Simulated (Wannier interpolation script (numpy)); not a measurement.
# Hall conductivity of ferromagnetic Co

Cobalt (Co) (space group P6₃/mmc, No. 194), a = 2.507 Å and c = 4.070 Å. The ferromagnetic state has a spin moment of 3.31 μB a primitive cell. The run is a PBE calculation with spin–orbit coupling in Quantum ESPRESSO; Wannier functions (6 × 6 × 4 k-points) carry it to the 108 × 108 × 72 points of the sum, with Fermi occupations at 300 K. Moments lie along the c axis. Positive values count along the magnetisation (the majority spins point the other way).

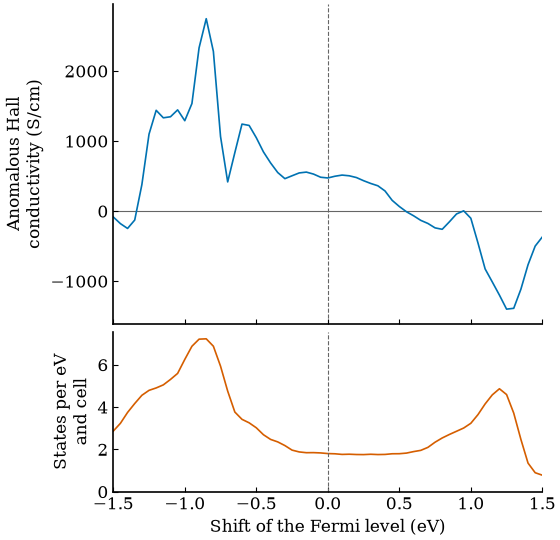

At the Fermi level the anomalous Hall conductivity is 474 S/cm. Moving the Fermi level by 0.1 eV either way leaves it at 474 to 529 S/cm. The curve lies farthest from zero at −0.85 eV, with 2750 S/cm. Other potentials or Wannier functions can move such values by a tenth or more. Small kinks in the curve can come from the finite mesh. The lower panel shows the density of states on the same axis. About 480 S/cm is measured for hexagonal cobalt, as quoted by X. Wang and co-workers, arXiv:0708.0858 (2007), who compute 477 S/cm. The value here has the right sign and lies within a fifth of the measured one. The horizontal axis shifts the Fermi level through fixed bands, a rough stand-in for doping or alloying. What impurities add to the effect isn't part of this sum.

Wall times in the study that this comes from, which may hold more runs than are used here (PBE, spin-orbit, Co, 2 atoms, cutoff 1115.7 eV), on shared hosts:

| program | run | k-mesh | hardware | wall time |
| --- | --- | --- | --- | --- |
| Quantum ESPRESSO's pw.x | SCF | 10×10×5 | 4 MPI ranks of Arm Neoverse V2 | 37 s |
| Quantum ESPRESSO's pw.x | states at fixed density | 6×6×4 | 4 MPI ranks of Arm Neoverse V2 | 6.2 min |
| Wannier interpolation script | sums over meshes up to 108×108×72 | 6×6×4 | 4 threads of Arm Neoverse V2 | 91 s |

Each time is that of one step. Some steps read the files of earlier runs, which need not all be listed here.
